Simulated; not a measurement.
Geometry relaxation, with input and output: Bi₈Te₉ (part 1 of 3)

System: Bi₈Te₉ (R-3m, 17 atoms in the cell).
Method: DFT, PBE, plane-wave PAW, default files, scalar-relativistic, frozen cores, no spin polarisation.

Its volume is 0.94 times that of the source entry. It belongs to a series of runs on one base structure; here: volume scaled by 0.94, ions relaxed.

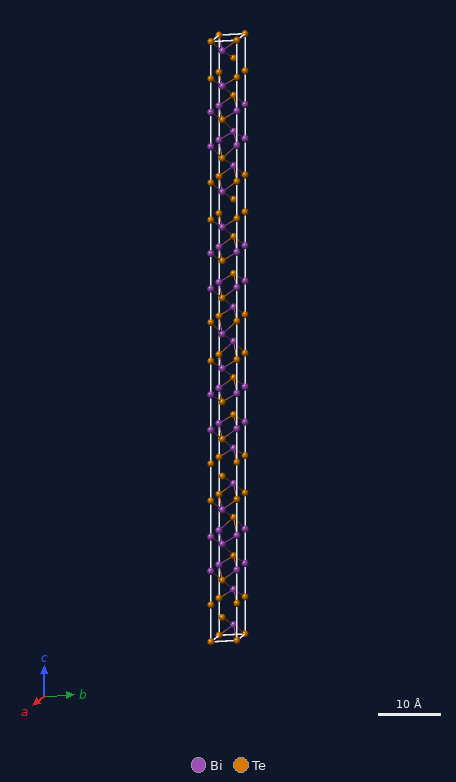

Fig. 1: The structure as given in the input (ball-and-stick view of the cell 3 times as large as that of the calculation, set on its symmetry axes, seen slightly off an axis). Near neighbours in the crystal (not all of them lie inside the picture): Bi has 6 Te at 3.01 to 3.19 Å; Bi has 3 Bi at 2.99 Å and 3 Te at 3.47 Å; Te has 3 Bi at 3.01 Å; Te has 6 Bi at 3.02 to 3.47 Å.

## Input file
```yaml
crystal:
  lattice:
    - [2.1599873697, 1.2470692894, 33.6324563992]
    - [-2.1599873697, 1.2470692894, 33.6324563992]
    - [0.0, -2.4941385787, 33.6324563992]
  atoms:
    - { symbol: Bi, position: [0.1176967313, 0.1176967313, 0.1176967313] }
    - { symbol: Bi, position: [0.8823032687, 0.8823032687, 0.8823032687] }
    - { symbol: Bi, position: [0.1748656909, 0.1748656909, 0.1748656909] }
    - { symbol: Bi, position: [0.8251343091, 0.8251343091, 0.8251343091] }
    - { symbol: Bi, position: [0.352958743, 0.352958743, 0.352958743] }
    - { symbol: Bi, position: [0.647041257, 0.647041257, 0.647041257] }
    - { symbol: Bi, position: [0.4118534257, 0.4118534257, 0.4118534257] }
    - { symbol: Bi, position: [0.5881465743, 0.5881465743, 0.5881465743] }
    - { symbol: Te, position: [0.2969823236, 0.2969823236, 0.2969823236] }
    - { symbol: Te, position: [0.7030176764, 0.7030176764, 0.7030176764] }
    - { symbol: Te, position: [0.0, 0.0, 0.0] }
    - { symbol: Te, position: [0.2351011707, 0.2351011707, 0.2351011707] }
    - { symbol: Te, position: [0.7648988293, 0.7648988293, 0.7648988293] }
    - { symbol: Te, position: [0.0618312102, 0.0618312102, 0.0618312102] }
    - { symbol: Te, position: [0.9381687898, 0.9381687898, 0.9381687898] }
    - { symbol: Te, position: [0.4679313386, 0.4679313386, 0.4679313386] }
    - { symbol: Te, position: [0.5320686614, 0.5320686614, 0.5320686614] }
kpoints:
  mp_grid: { grid: [10, 10, 10] }
scf:
  occupations: { method: fermi_dirac, width: 0.05 }
hamiltonian:
  xc: pbe
  pseudopotentials: { kind: paw, frozen_core: stored }
output:
  forces: true
  stress: true
  populations: true
  efg: { quadrupole_moments_barn: { Bi: -0.516 } }
  write_density: true
  write_potential: true
  elf: true
  volumetric_format: npy
relax:
  f_tol: 0.02
  max_steps: 60
```

Run on 4 threads of Intel Xeon (Granite Rapids), 64 GiB of memory available, shared host.

Launched with:
```bash
dft run input.yaml --threads 4 --pin off --max-ram 8192MiB --backend cpu --events-out ev --progress --plain --runs-dir out
```

## Output
```
Warning: output.stress: scf.convergence.dr2_threshold = 1e-7 eV (the SCF's general default) is looser than the 1.7e-9 eV advised for a printed stress (1e-10 eV for each atom of the cell: 17). What an SCF threshold leaves in a stress goes as its square root, and in the free energy as the threshold itself, and one threshold admits the most on a small cell: of the crystals measured, under no hybrid functional and no lock of the moments, on runs that ended without the residual-converged pass, on stresses that held no estimate of that error, the worst erred by over 100 MPa in a component at 1e-7 eV an atom and by under 5 at 1e-10. Every solve of this run answers to scf.convergence.dr2_threshold, and the tensor of one is reported: a single SCF on the reported geometry and on this run's grids (its basis.xc_grid and basis.ecutrho_ratio typed), with scf.convergence.dr2_threshold at 1.7e-9 eV or tighter, prints it and tightens no other solve. Else set scf.convergence.dr2_threshold to 1.7e-9 eV or tighter. The threshold is an SCF's pass mark: one that does not reach it within its budget of iterations ends unconverged, or closes short of it on a stop that the run arms, and scf.convergence.dr2_threshold's page says what that costs each kind of run
basis.fft_grid_basis auto: the FFT boxes are laid along the combinations [[1, -1, 0], [0, 1, 0], [0, -1, 1]] of the cell's own vectors, 4.320, 33.725 and 4.320 Å long. The dense box has 30×240×30 points. Along the cell's own vectors, as sized, it would have 240×240×240, 64.00 times as many. Of the 12 symmetry operations that the crystal satisfies within crystal.symmetry.tolerance (time reversal apart; of a slab, those that keep its plane) the dense box along the cell's own vectors carries 12, and the one as laid loses 8 of those. basis.fft_grid_basis: typed keeps the cell's own vectors: state it where this run's energies or levels are differenced outside the engine with another run's, or held beside a run that keeps those vectors. Those combinations have planes normal to reciprocal vector 3, as the cell's own vectors have. Each planar average written beside output.write_density, output.write_potential has a row for each plane of the box: 30. The volumetric files lie along those combinations, not along the cell's own vectors: a cube or XSF file states them, and fields.json those of NumPy files.
Te, Bi: output.efg is read without spin–orbit coupling, which moves field gradients at and beside such atoms by some per cent and up to a factor of two; PAW files take it under magnetization.noncollinear and magnetization.spin_orbit
Engine: dft, x86_64-unknown-linux-gnu
Pseudopotentials: kind: paw
Pseudopotential: Bi, paw, valence charge 15, recommended cutoff 420 eV (normal), Bi.paw
Pseudopotential: Te, paw, valence charge 16, recommended cutoff 420 eV (normal), Te.paw
Functional definition: PBE
  parameter kappa = 0.804
  parameter beta = 0.06672455060314922
  exchange = pbe_x(kappa = kappa, mu = beta*pi^2/3)
  correlation = pbe_c(beta = beta)
Crystal: 17 atoms, lattice volume = 543.565 Å³
Basis set: ecut = 420 eV, 10625 PW (Γ), FFT grids on a1−a2, a2, −a2+a3, exchange–correlation on 60×480×60 points (8 copies of the dense FFT grid, shifted against one another)
Bands: 159, of which v1, the nominal top of the filled ones, is band 132 counted from 1 (131 counted from 0)
Symmetry: 12 space group operations
Space group: R-3m (ITA 166), of the structure as read, at distance tolerance 8.2e-5 Å
k-points: 116 of 1000
Non-local potential: Bi, projectors of the file, l = 0: 2, l = 1: 2, l = 2: 2, l = 3: 2
Non-local potential: Te, projectors of the file, l = 0: 2, l = 1: 2, l = 2: 2, l = 3: 2
PAW form: soft (Blöchl's): semilocal exchange-correlation on the pseudo side does not see the compensation charge
PAW one-centre angular grid: Bi, 590 points (default); XC on 64 Gauss nodes
PAW one-centre angular grid: Te, 590 points (default); XC on 64 Gauss nodes
Initial density: superposition of atomic densities (neutral atoms: chi_scale 0, normalization atom), corrected by the library's trained network
Initial wavefunctions: pseudopotential atomic-orbital guess
Functional: x = pbe(κ = 0.804, μ = 0.2195149727645171), c = pbe(β = 0.06672455060314922)
SCF iter   1: F=—  HF=-161994.641157 eV  |F-HF|=—  |Δ(HF+E_count)|=         —  Δρ=1.37e-3  dr2=4.21e-1  ethr=1.77e-3  ⟨swp⟩=6.2  Hψ=72236  notcnv=0  defer=542
preconditioner: auto → Kerker (q_TF=auto, 2.419 Å⁻¹)  [metal: Δε(μ)=0.075 eV  Ē_g=8.676 eV  σ=0.050 eV  W_gap=0.34  n_scr=132 (ndim 8)  ℏωp=15.4 eV  f_vac=0.008  D(μ)=0.25/eV (n_scr^D=2)]
SCF iter   2: F=—  HF=-161994.627017 eV  |F-HF|=—  |Δ(HF+E_count)|=   1.41e-2  Δρ=9.10e-4  dr2=2.86e-1  ethr=1.60e-4  ⟨swp⟩=1.3  Hψ=21369  notcnv=0  defer=1259
SCF iter   3: F=—  HF=-161994.620297 eV  |F-HF|=—  |Δ(HF+E_count)|=   6.72e-3  Δρ=6.05e-4  dr2=1.06e-1  ethr=1.08e-4  ⟨swp⟩=1.0  Hψ=16857  notcnv=0  defer=1259
SCF iter   4: F=—  HF=-161994.616780 eV  |F-HF|=—  |Δ(HF+E_count)|=   3.52e-3  Δρ=5.23e-4  dr2=3.12e-2  ethr=4.01e-5  ⟨swp⟩=1.0  Hψ=16857  notcnv=0  defer=1259
SCF iter   5: F=—  HF=-161994.616047 eV  |F-HF|=—  |Δ(HF+E_count)|=   7.33e-4  Δρ=2.97e-4  dr2=7.25e-3  ethr=1.18e-5  ⟨swp⟩=1.0  Hψ=16857  notcnv=0  defer=1259
SCF iter   6: F=—  HF=-161994.615005 eV  |F-HF|=—  |Δ(HF+E_count)|=   1.04e-3  Δρ=1.04e-4  dr2=2.80e-3  ethr=2.75e-6  ⟨swp⟩=1.0  Hψ=18630  notcnv=0  defer=1462
SCF iter   7: F=—  HF=-161994.614869 eV  |F-HF|=—  |Δ(HF+E_count)|=   1.36e-4  Δρ=6.28e-5  dr2=6.48e-4  ethr=1.06e-6  ⟨swp⟩=1.3  Hψ=16956  notcnv=0  defer=1467
SCF iter   8: F=—  HF=-161994.614832 eV  |F-HF|=—  |Δ(HF+E_count)|=   3.70e-5  Δρ=4.26e-5  dr2=1.41e-4  ethr=2.45e-7  ⟨swp⟩=1.3  Hψ=16953  notcnv=0  defer=1467
SCF iter   9: F=—  HF=-161994.614823 eV  |F-HF|=—  |Δ(HF+E_count)|=   8.57e-6  Δρ=1.63e-5  dr2=1.35e-5  ethr=5.34e-8  ⟨swp⟩=2.0  Hψ=17526  notcnv=0  defer=1467
SCF iter  10: F=-161994.614822 eV  HF=-161994.614823 eV  |F-HF|=1.22e-6  |Δ(HF+E_count)|=   1.52e-7  Δρ=6.29e-6  dr2=1.74e-6  ethr=3.79e-9  ⟨swp⟩=11.4  Hψ=159956  notcnv=0
SCF 1 converged in 10 iterations: F = -161994.614822 eV  dr2 = 1.74e-6
  greatest PAW one-centre occupation: 0.998 electrons in one spin orbital (limit 2), on the Te atom at site 16 (counted from 0), in its partial waves of l = 2
relax step   1: F+E_penalty+E_count = -161994.61482216 eV  Δ(F+E_penalty+E_count) = +0.000e0 eV  max|allowed force component| = 4.271e-1 eV/Å  Δτ_max = 0.0000 Å  (10 SCF iters, dr2 threshold 1.00e-5 eV, accepted)
Initial density: handed on by an earlier stage of this run
Initial wavefunctions: those handed on with the density
iter 1 solved again at ethr=1.23e-5 eV; its pass at ethr=3.10e-3 eV (dr2=3.26e-2 eV) is discarded
SCF iter   1: F=—  HF=-161994.682519 eV  |F-HF|=—  |Δ(HF+E_count)|=         —  Δρ=2.35e-3  dr2=3.02e-2  ethr=1.23e-5  ⟨swp⟩=2.3  Hψ=61801  notcnv=0  defer=1535
preconditioner: auto → Kerker (q_TF=auto, 2.419 Å⁻¹)  [metal: Δε(μ)=0.055 eV  Ē_g=8.596 eV  σ=0.050 eV  W_gap=0.27  n_scr=132 (ndim 8)  ℏωp=15.4 eV  f_vac=0.006  D(μ)=0.30/eV (n_scr^D=2)]
SCF iter   2: F=—  HF=-161994.679220 eV  |F-HF|=—  |Δ(HF+E_count)|=   3.30e-3  Δρ=1.38e-3  dr2=1.22e-2  ethr=1.15e-5  ⟨swp⟩=1.1  Hψ=16924  notcnv=0  defer=1535
SCF iter   3: F=—  HF=-161994.678074 eV  |F-HF|=—  |Δ(HF+E_count)|=   1.15e-3  Δρ=2.39e-4  dr2=2.09e-3  ethr=4.60e-6  ⟨swp⟩=2.0  Hψ=20706  notcnv=0  defer=1535
SCF iter   4: F=—  HF=-161994.677372 eV  |F-HF|=—  |Δ(HF+E_count)|=   7.02e-4  Δρ=8.66e-5  dr2=6.93e-4  ethr=7.91e-7  ⟨swp⟩=1.4  Hψ=17105  notcnv=0  defer=1535
SCF iter   5: F=—  HF=-161994.677354 eV  |F-HF|=—  |Δ(HF+E_count)|=   1.72e-5  Δρ=4.27e-5  dr2=2.17e-4  ethr=2.62e-7  ⟨swp⟩=2.0  Hψ=17725  notcnv=0  defer=1535
SCF iter   6: F=—  HF=-161994.677356 eV  |F-HF|=—  |Δ(HF+E_count)|=   1.23e-6  Δρ=1.77e-5  dr2=5.30e-5  ethr=8.21e-8  ⟨swp⟩=1.0  Hψ=16933  notcnv=0  defer=1535
SCF iter   7: F=—  HF=-161994.677355 eV  |F-HF|=—  |Δ(HF+E_count)|=   3.26e-7  Δρ=1.01e-5  dr2=1.69e-5  ethr=2.01e-8  ⟨swp⟩=1.0  Hψ=16918  notcnv=0  defer=1535
SCF iter   8: F=-161994.677351 eV  HF=-161994.677355 eV  |F-HF|=3.48e-6  |Δ(HF+E_count)|=   4.63e-7  Δρ=7.11e-6  dr2=4.07e-6  ethr=4.32e-9  ⟨swp⟩=10.7  Hψ=137064  notcnv=0
SCF 2 converged in 8 iterations: F = -161994.677351 eV  dr2 = 4.07e-6
  greatest PAW one-centre occupation: 0.998 electrons in one spin orbital (limit 2), on the Te atom at site 14 (counted from 0), in its partial waves of l = 2
relax step   2: F+E_penalty+E_count = -161994.67735142 eV  Δ(F+E_penalty+E_count) = -6.253e-2 eV  max|allowed force component| = 2.811e-1 eV/Å  Δτ_max = 0.1148 Å  (8 SCF iters, dr2 threshold 1.14e-5 eV, accepted)
SCF iter   1: F=—  HF=-161994.708982 eV  |F-HF|=—  |Δ(HF+E_count)|=         —  Δρ=7.35e-4  dr2=1.01e-2  ethr=8.62e-6  ⟨swp⟩=5.6  Hψ=50783  notcnv=0  defer=1525
preconditioner: auto → Kerker (q_TF=auto, 2.419 Å⁻¹)  [metal: Δε(μ)=0.077 eV  Ē_g=8.625 eV  σ=0.050 eV  W_gap=0.35  n_scr=132 (ndim 8)  ℏωp=15.4 eV  f_vac=0.006  D(μ)=0.29/eV (n_scr^D=2)]
SCF iter   2: F=—  HF=-161994.708145 eV  |F-HF|=—  |Δ(HF+E_count)|=   8.37e-4  Δρ=4.60e-4  dr2=5.38e-3  ethr=3.81e-6  ⟨swp⟩=1.0  Hψ=21228  notcnv=0  defer=1525
SCF iter   3: F=—  HF=-161994.707314 eV  |F-HF|=—  |Δ(HF+E_count)|=   8.32e-4  Δρ=1.24e-4  dr2=6.08e-4  ethr=2.04e-6  ⟨swp⟩=2.0  Hψ=20202  notcnv=0  defer=1525
SCF iter   4: F=—  HF=-161994.706610 eV  |F-HF|=—  |Δ(HF+E_count)|=   7.04e-4  Δρ=6.16e-5  dr2=9.47e-5  ethr=2.30e-7  ⟨swp⟩=2.0  Hψ=19271  notcnv=0  defer=1525
SCF iter   5: F=—  HF=-161994.706609 eV  |F-HF|=—  |Δ(HF+E_count)|=   9.59e-7  Δρ=1.91e-5  dr2=1.02e-5  ethr=3.59e-8  ⟨swp⟩=2.0  Hψ=21898  notcnv=0  defer=1525
SCF iter   6: F=-161994.706608 eV  HF=-161994.706611 eV  |F-HF|=2.84e-6  |Δ(HF+E_count)|=   2.12e-6  Δρ=6.65e-6  dr2=3.50e-6  ethr=1.87e-9  ⟨swp⟩=11.0  Hψ=148213  notcnv=0
SCF 3 converged in 6 iterations: F = -161994.706608 eV  dr2 = 3.50e-6
  Residual-converged pass: ⟨swp⟩=1.0  Hψ=18912  notcnv=0  max |occ|·‖R‖ = 7.1e-9 eV (tolerance 1.0e-8 eV)  dr2=3.50e-6  dr2_onsite=3.68e-8  max |Δocc| = 1.9e-10
relax step   3: F+E_penalty+E_count = -161994.70660807 eV  Δ(F+E_penalty+E_count) = -2.926e-2 eV  max|allowed force component| = 3.275e-2 eV/Å  Δτ_max = 0.0296 Å  (6 SCF iters, dr2 threshold 4.94e-6 eV, accepted)
SCF iter   1: F=—  HF=-161994.707947 eV  |F-HF|=—  |Δ(HF+E_count)|=         —  Δρ=1.99e-4  dr2=9.15e-4  ethr=4.48e-6  ⟨swp⟩=4.1  Hψ=31482  notcnv=0  defer=1532
preconditioner: auto → Kerker (q_TF=auto, 2.419 Å⁻¹)  [metal: Δε(μ)=0.078 eV  Ē_g=8.626 eV  σ=0.050 eV  W_gap=0.35  n_scr=132 (ndim 8)  ℏωp=15.4 eV  f_vac=0.007  D(μ)=0.29/eV (n_scr^D=2)]
SCF iter   2: F=—  HF=-161994.707913 eV  |F-HF|=—  |Δ(HF+E_count)|=   3.49e-5  Δρ=1.27e-4  dr2=4.37e-4  ethr=3.46e-7  ⟨swp⟩=1.0  Hψ=21234  notcnv=0  defer=1532
SCF iter   3: F=—  HF=-161994.707882 eV  |F-HF|=—  |Δ(HF+E_count)|=   3.01e-5  Δρ=3.26e-5  dr2=4.01e-5  ethr=1.66e-7  ⟨swp⟩=2.0  Hψ=18358  notcnv=0  defer=1532
SCF iter   4: F=—  HF=-161994.707217 eV  |F-HF|=—  |Δ(HF+E_count)|=   6.66e-4  Δρ=1.51e-5  dr2=6.55e-6  ethr=1.52e-8  ⟨swp⟩=2.0  Hψ=20178  notcnv=0  defer=1532
SCF iter   5: F=—  HF=-161994.707216 eV  |F-HF|=—  |Δ(HF+E_count)|=   2.62e-7  Δρ=5.74e-6  dr2=1.29e-6  ethr=2.48e-9  ⟨swp⟩=2.0  Hψ=21573  notcnv=0  defer=1532
SCF iter   6: F=—  HF=-161994.707216 eV  |F-HF|=—  |Δ(HF+E_count)|=   2.81e-8  Δρ=1.90e-6  dr2=1.69e-7  ethr=4.88e-10  ⟨swp⟩=2.0  Hψ=19002  notcnv=0  defer=1532
SCF iter   7: F=-161994.707216 eV  HF=-161994.707216 eV  |F-HF|=6.78e-8  |Δ(HF+E_count)|=   4.34e-9  Δρ=8.18e-7  dr2=7.47e-8  ethr=3.79e-11  ⟨swp⟩=9.2  Hψ=120254  notcnv=0
SCF 4 converged in 7 iterations: F = -161994.707216 eV  dr2 = 7.47e-8
relax step   4: F+E_penalty+E_count = -161994.70721633 eV  Δ(F+E_penalty+E_count) = -6.083e-4 eV  max|allowed force component| = 1.439e-2 eV/Å  Δτ_max = 0.0122 Å  (7 SCF iters, accepted)
```

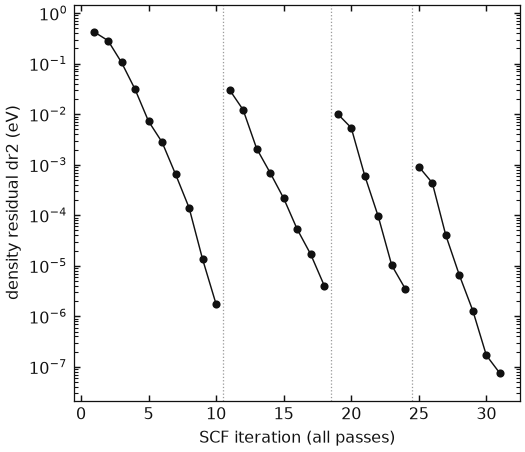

Fig. 2: Convergence of the self-consistent field: density residual dr2 against the SCF iteration. The dotted lines part the SCF passes of the relaxation: geometry steps, rejected trials and re-solves on a re-selected basis. The passes take 10, 8, 6 and 7 iterations.

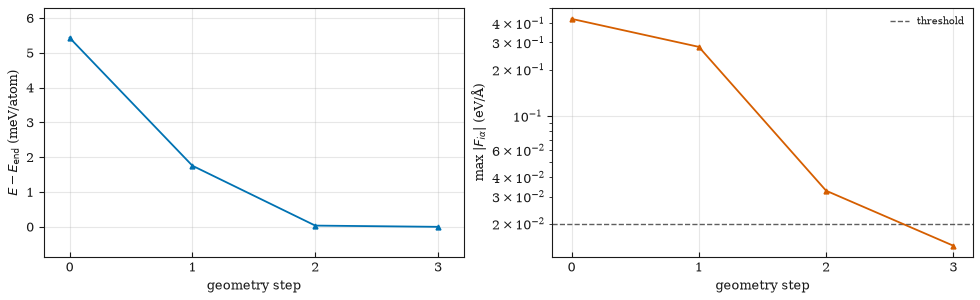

Fig. 3: Progress of the relaxation, step by step (the first geometry is step 0 here and step 1 in the log).

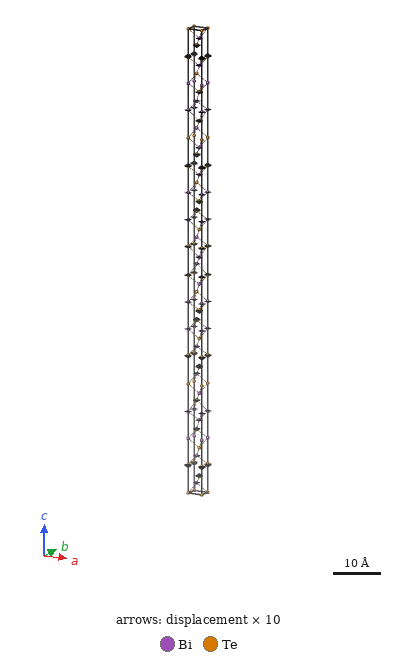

Fig. 4: The starting structure with the displacements as black arrows, magnified 10 times (ball-and-stick view of the cell 3 times as large as that of the calculation, set on its symmetry axes, seen slightly off an axis). Over 3 geometry steps the energy falls by 5.4 meV per atom. Largest force component: 0.43 eV/Å at the start, 0.014 eV/Å at the end. The largest moves, 0.086 Å, are those of Te14 and Te15. By element the largest moves are Te 0.086 Å, Bi 0.033 Å. The cell doesn't change. Distances before and after: Bi3–Te17 3.467 → 3.405 Å, Bi3–Bi4 2.993 → 3.028 Å, Bi5–Te10 3.011 → 3.042 Å, Bi1–Te16 3.021 → 3.051 Å. Among the angles that change: Bi4–Bi3–Te17 169.6° → 171.6°. The space group stays R-3m (No. 166). (Atoms are counted from 1 in the order of the input.)

Run time: the run behind this (17 atoms in its input) took 9.8 min (wall time) on 4 threads of Intel Xeon 6975P-C (Granite Rapids). The machine was shared with other jobs. The program was a development build.
